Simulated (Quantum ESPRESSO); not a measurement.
# Phonon branches of AlN

AlN (space group Fm3̄m, No. 225); a = 4.018 Å. The plot shows phonons computed with LDA in Quantum ESPRESSO by density-functional perturbation theory on 4 × 4 × 4 wavevectors (a plane-wave cutoff of 612 eV and 8 × 8 × 8 k-points), at the computed lattice constants. The density of states beside it is slightly smoothed.

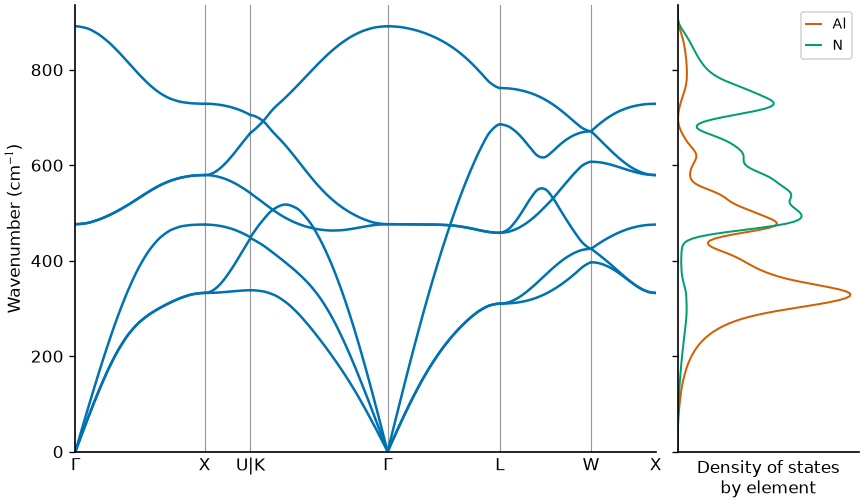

Six branches are drawn, three for each of the two atoms of the primitive cell. The top of the dispersion is 891 cm⁻¹, reached at Γ. In the lowest 30 % of the frequency range Al has 78 % of the density of states, in the highest quarter N has 88 %. Half of the modes lie below 496 cm⁻¹. Along Γ–X, for example, the two lowest branches coincide: they are the transverse acoustic pair, which reaches 332 cm⁻¹ at X. The slopes of the acoustic branches next to Γ give speeds of sound towards X of 8.7 km/s for the two transverse waves and 11.2 km/s for the longitudinal one.

| point | frequencies (cm⁻¹) |
| --- | --- |
| Γ | 0.0 (3×), 476 (2×), 891 |
| X | 332 (2×), 476, 579 (2×), 729 |
| U, K | 338, 447, 449, 542, 668, 705 |
| L | 310 (2×), 458 (2×), 686, 762 |
| W | 397, 425 (2×), 607, 671 (2×) |

This is not the usual form of AlN, which has the space group P6₃mc.

Wall times in the study that this comes from, which may hold more runs than are used here (LDA, AlN, 2 atoms, k-mesh 8×8×8, cutoff 45 Ry), on shared hosts:

| program | run | q-mesh | hardware | wall time |
| --- | --- | --- | --- | --- |
| Quantum ESPRESSO's pw.x | SCF | – | 2 MPI ranks of Intel Xeon 6975P-C (Granite Rapids) | 2.1 s |
| Quantum ESPRESSO's ph.x | phonons by linear response | 4×4×4 | 2 MPI ranks of Intel Xeon 6975P-C (Granite Rapids) | 3.2 min |
| Quantum ESPRESSO's matdyn.x | phonon dispersion | 4×4×4 | 1 thread of Intel Xeon 6975P-C (Granite Rapids) | 0.78 s |

Each time is that of one step. Some steps read the files of earlier runs, which need not all be listed here.

[This study's Quantum ESPRESSO runs used version 7.5.]
